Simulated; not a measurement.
# AlRu: phonons at three volumes

AlRu in the cubic space group Pm3̄m, a = 2.975 Å. Phonons computed with PBEsol in the unnamed code at this volume V and at 0.97 and 1.03 V.

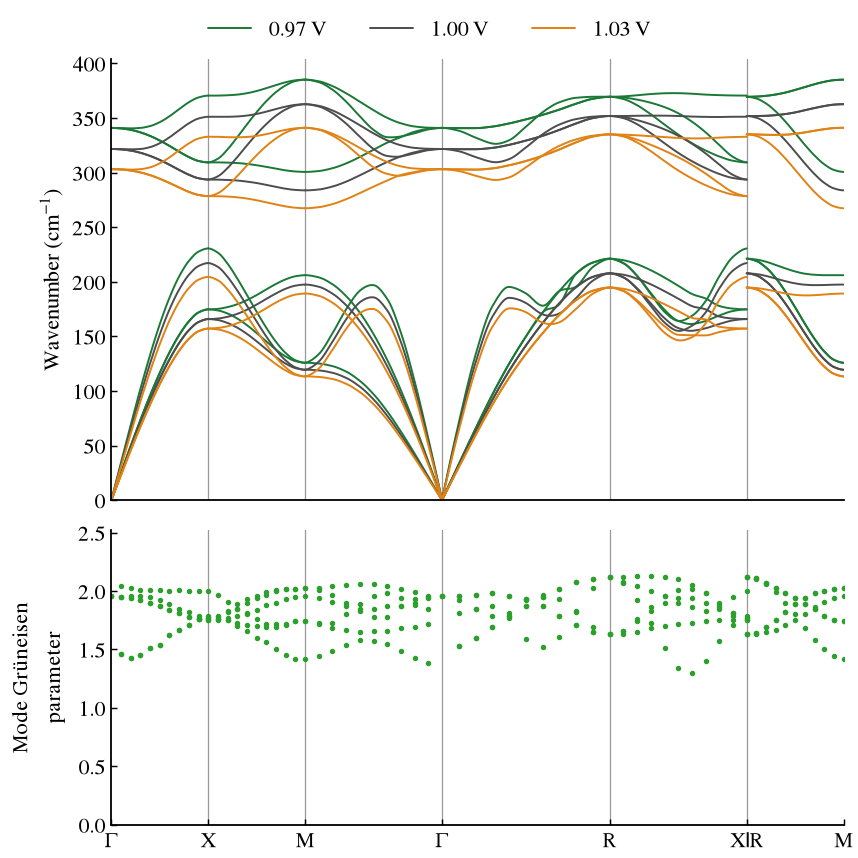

From 97 to 103 % of the volume the highest frequency goes from 385 cm⁻¹ to 341 cm⁻¹. Every branch softens as the crystal expands. The lower panel gives the mode Grüneisen parameters, −d ln ω / d ln V, one dot for each branch and wavevector. Their median on this path is 1.85.

Measured cost of this study's runs, whether or not they are used above (unnamed code, PBEsol, AlRu, 2 atoms, cutoff 420 eV), all on 4 threads of Arm Neoverse N1, shared host:

| run | k-mesh | q-mesh | runs | wall time |
| --- | --- | --- | --- | --- |
| SCF | 6×6×6 | – | 1 | 0.77 s |
| cell relaxation | 12×12×12 | – | 2 | 6.8 to 7.8 s each |
| SCF | 12×12×12 | – | 3 | 1.2 to 1.9 s each |
| DFPT phonons | 12×12×12 | – | 1 | 12 s |
| DFPT phonons | 12×12×12 | 4×4×4 | 3 | 4.3 to 5 min each |
